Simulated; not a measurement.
**Single-point calculation, with input and output: BSiH$_{5}$O$_{3}$**

- system: BSiH$_{5}$O$_{3}$
- method: RKS PBE0-D4/def2-TZVPP

The geometry comes from this level: PBE0-D4/def2-TZVP.

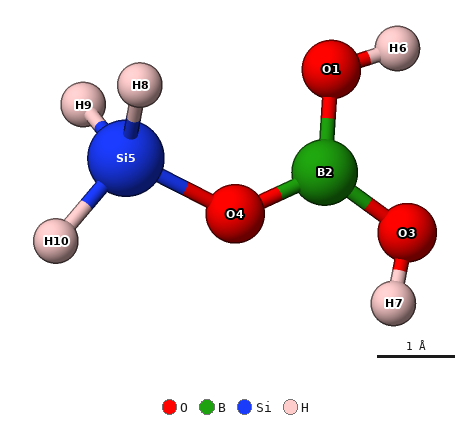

Figure 1. The structure as given in the input (ball-and-stick view, seen at a tilt; atoms are numbered from 1 in the order of the input).

Input:
```yaml
crystal:
  periodic: [false, false, false]
  atoms:
    - {symbol: O, position_ang: [-0.910994, -0.508074, -1.338158]}
    - {symbol: B, position_ang: [0.362294, -0.195710, -0.959682]}
    - {symbol: O, position_ang: [1.376314, -0.262981, -1.872214]}
    - {symbol: O, position_ang: [0.603746, 0.180562, 0.329889]}
    - {symbol: Si, position_ang: [-0.434667, 0.338577, 1.605709]}
    - {symbol: H, position_ang: [-0.969803, -0.758467, -2.262659]}
    - {symbol: H, position_ang: [2.222768, -0.021458, -1.490314]}
    - {symbol: H, position_ang: [-1.472620, 1.358173, 1.313138]}
    - {symbol: H, position_ang: [-1.081120, -0.960103, 1.918867]}
    - {symbol: H, position_ang: [0.387181, 0.778482, 2.758324]}
basis:
  gaussian: {orbitals: def2-TZVPP}
hamiltonian: {xc: pbe0, dispersion: d4}
output: {orbitals: {seedname: orbitals}}
```

Machine: 4 threads of Arm Neoverse V1, 23 GiB of memory available, shared host.

Launch command:
```bash
dft run in.yaml --threads 4 --pin off --events-out ev --progress --plain --max-ram 10444MiB
```

What the program printed:
```
Functional definition: PBE0
  name "PBE0"
  cite "Adamo & Barone, J. Chem. Phys. 110, 6158 (1999) doi:10.1063/1.478522"
  cite "Perdew, Burke & Ernzerhof, Phys. Rev. Lett. 77, 3865 (1996) doi:10.1103/PhysRevLett.77.3865"
  parent pbe
  parameter a = 0.25
  parameter kappa = 0.804
  parameter beta = 0.06672455060314922
  exchange = (1 - a)*pbe_x(kappa = kappa, mu = beta*pi^2/3) + a*exact_x
  correlation = pbe_c(beta = beta)
1208 factors; their error is unknown
mean field evaluation 1: about -14765.0118 eV, gradient 7.8e1 eV
mean field evaluation 2: about -14754.9426 eV, gradient 1.1e2 eV
mean field evaluation 4: about -14774.1821 eV, gradient 5.2e0 eV
mean field evaluation 8: about -14774.2227 eV, gradient 2.1e-2 eV
mean field evaluation 16: about -14774.2557 eV, gradient 3.1e-5 eV
mean field -14774.25574708 eV, -542.9438843549 hartree, gradient 3.1e-5 eV, S^2 0.000000; 0 other end points of the search recorded, 0 dependent functions left out
reference -14774.25578059 eV, -542.9438855865 hartree; 24, 24 occupied and 212, 212 virtual orbitals, 1208 factors
Total energy: -14774.40804339 eV, -542.9494811413 hartree
```

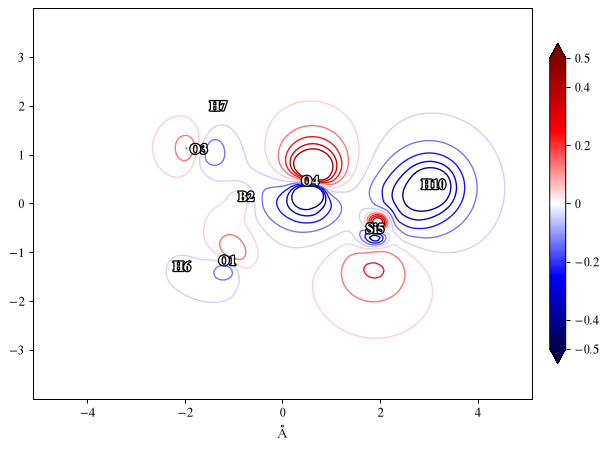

Figure 2. One frontier orbital on the plane of atoms B2, O4 and Si5 (values in Å⁻³ᐟ²; the overall sign is arbitrary). The HOMO−1, at −9.19 eV. By Hirshfeld shares it lies mainly on Si5 (30 %), H10 (25 %), O4 (25 %), H8 (10 %) and H9 (10 %).

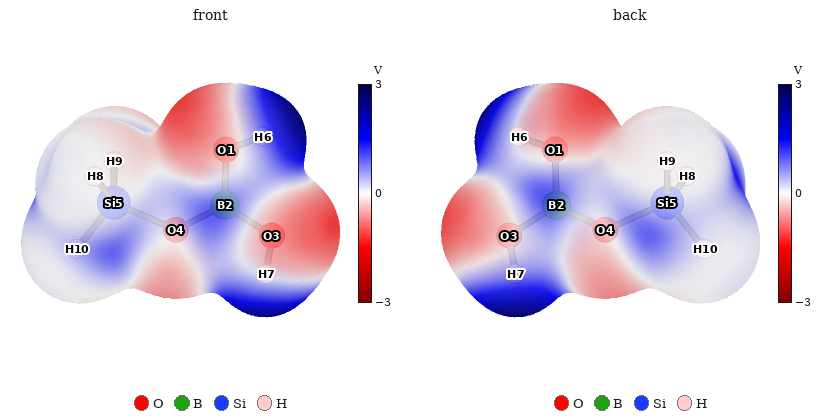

Figure 3. The molecular electrostatic potential painted on the density surface at 0.002 e/bohr³, seen at a tilt and from behind; red is negative and blue positive.

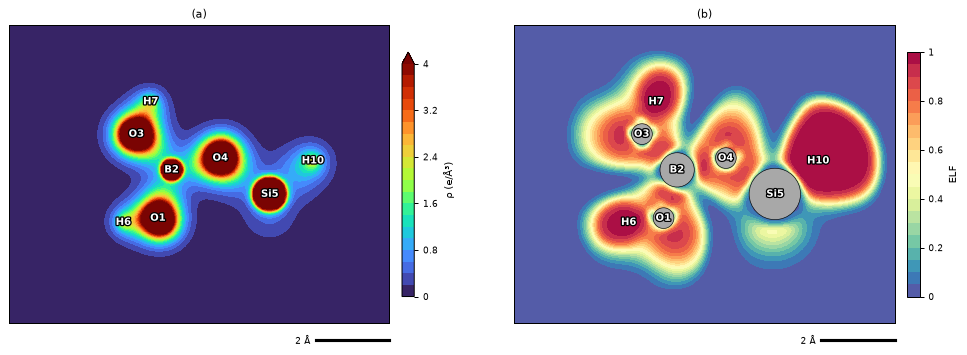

Figure 4. (a) total electron density; (b) ELF on the plane of atoms B2, O4 and Si5. Grey discs, where drawn, cover atomic cores.

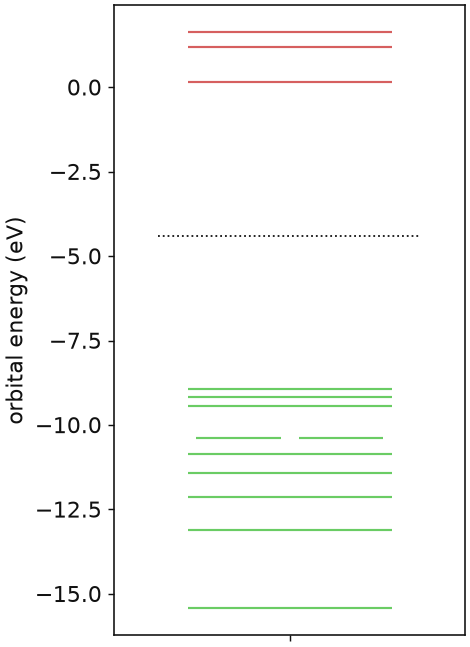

Figure 5. Orbital energies near the frontier; the dotted line parts filled from empty levels, and levels within 0.02 eV of each other stand side by side. Highest filled −8.95 eV, lowest empty 0.15 eV, 9.10 eV apart.

Summary:

| quantity | value |
| --- | --- |
| outcome | converged |
| total energy | −14774.4080 eV |
| mean-field energy | −14774.2558 eV |
| dispersion energy | −0.1523 eV |
| SCF solution under orbital rotations | stable |
| HOMO | −8.95 eV |
| LUMO | 0.15 eV |
| wall time | 2.5 s (CPU time 9.2 s) |
| peak memory | 0.51 GiB |
